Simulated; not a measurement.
Single-point calculation, with input and output: GdCoSi (part 1 of 3)

GdCoSi (P4/nmm, 6 atoms in the cell), computed with DFT, r2SCAN, plane waves, PAW, spin-polarised.

The structure derives from a Materials Project entry.

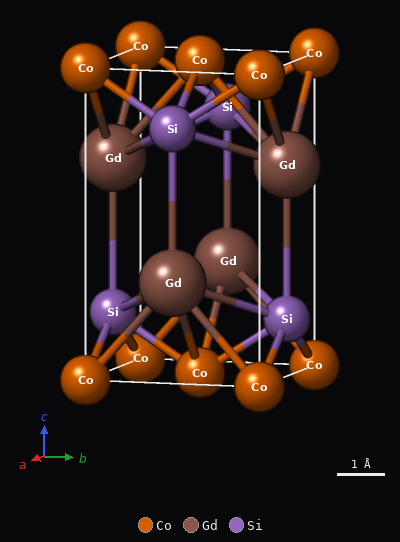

Fig. 1: The structure (ball-and-stick view of the cell of the calculation, seen slightly off an axis). An atom can appear more than once, as a periodic image.

### Input
```yaml
crystal:
  lattice:
    - [3.9006993771, 0.0, 0.0]
    - [0.0, 3.9006993771, 0.0]
    - [0.0, 0.0, 6.7284786571]
  atoms:
    - { symbol: Co, position: [0.0, 0.0, 0.0] }
    - { symbol: Co, position: [0.5, 0.5, 0.0] }
    - { symbol: Gd, position: [0.0, 0.5, 0.3226319173], spin: 7.76 }
    - { symbol: Gd, position: [0.5, 0.0, 0.6773680827], spin: 7.76 }
    - { symbol: Si, position: [0.0, 0.5, 0.8165072378] }
    - { symbol: Si, position: [0.5, 0.0, 0.1834927622] }
basis:
  ecutwfc: "200 eV"
kpoints:
  mp_grid: { grid: [8, 8, 6] }
hamiltonian:
  xc: r2scan
scf:
  occupations: { method: gaussian, width: 0.05 }
  lower_state_search: "off"
output:
  forces: true
  eigenvalues: true
  stress: true
magnetization:
  spin_polarized: true
```

Launched with:
```bash
dft run input.yaml --threads 8 --pin off --max-ram 14336MiB --backend cpu --events-out ev --progress --plain --runs-dir out
```

### The program's output
```
Warning: basis.ecutwfc = 200 eV is below the records' recommended 500 eV, and the density's cutoff is lower with it unless basis.ecutrho_ratio is high enough to keep the records' density cutoff: compare with a run at a higher cutoff
Engine: dft, aarch64-unknown-linux-gnu
Pseudopotentials: kind: paw
Pseudopotential: Co, paw, valence charge 17, recommended cutoff 500 eV (meta_gga), Co.paw
Pseudopotential: Gd, paw, valence charge 18, recommended cutoff 500 eV (meta_gga), Gd.paw
Pseudopotential: Si, paw, valence charge 4, recommended cutoff 500 eV (meta_gga), Si.paw
Functional definition: r2SCAN
  parameter k0 = 0.174
  parameter k1 = 0.065
  parameter a1 = 4.9479
  exchange = r2scan_x(k0 = k0, k1 = k1, a1 = a1)
  correlation = r2scan_c
Crystal: 6 atoms, lattice volume = 102.377 Å³
Basis set: ecut = 200 eV, 659 PW (Γ), exchange–correlation on 72×72×128 points (64 copies of the dense FFT grid, shifted against one another)
Bands: 57, of which v1, the nominal top of the filled ones, is band 39 counted from 1 (38 counted from 0)
Symmetry: 16 space group operations
Space group: P4/nmm (ITA 129), of the structure as read, at distance tolerance 4.7e-5 Å
Magnetic group: BNS 129.411 (UNI 1071), of the structure as read, at distance tolerance 4.7e-5 Å
k-points: 60 of 384
Non-local potential: Co, projectors of the file, l = 0: 3, l = 1: 2, l = 2: 3, l = 3: 1
Non-local potential: Gd, projectors of the file, l = 0: 3, l = 1: 2, l = 2: 2, l = 3: 3
Non-local potential: Si, projectors of the file, l = 0: 2, l = 1: 2, l = 2: 2
PAW form: soft (Blöchl's): semilocal exchange-correlation on the pseudo side does not see the compensation charge
PAW frozen core: Co, regenerated for the run's functional (the file was generated under x = pbe(κ = 0.804, μ = 0.2195149727645171), c = pbe(β = 0.06672455060314922))
PAW frozen core: Gd, regenerated for the run's functional (the file was generated under x = pbe(κ = 0.804, μ = 0.2195149727645171), c = pbe(β = 0.06672455060314922))
PAW frozen core: Si, regenerated for the run's functional (the file was generated under x = pbe(κ = 0.804, μ = 0.2195149727645171), c = pbe(β = 0.06672455060314922))
PAW one-centre angular grid: Co, 590 points (default); XC on 160 Gauss nodes
PAW one-centre angular grid: Gd, 2702 points (default); XC on 224 Gauss nodes
PAW one-centre angular grid: Si, 302 points (default); XC on 160 Gauss nodes
Initial density: superposition of atomic densities (chi_scale 0.1, normalization cell, long waves kept (reshape's long-wave potential 0.07 eV rms))
Starting moments: Σ|m| = 15.52 μB on 2 of 6 sites
Initial wavefunctions: pseudopotential atomic-orbital guess
Functional: x = r2scan, c = r2scan; τ floored in thin density (d = 2e-4 eV/Å³)
```

Cost: the run behind this (6 atoms in its input) took 11 s of wall time on 8 threads of Arm Neoverse V1, with a peak memory of 0.61 GiB. The host was shared, so the time is rough. The program was a development build.
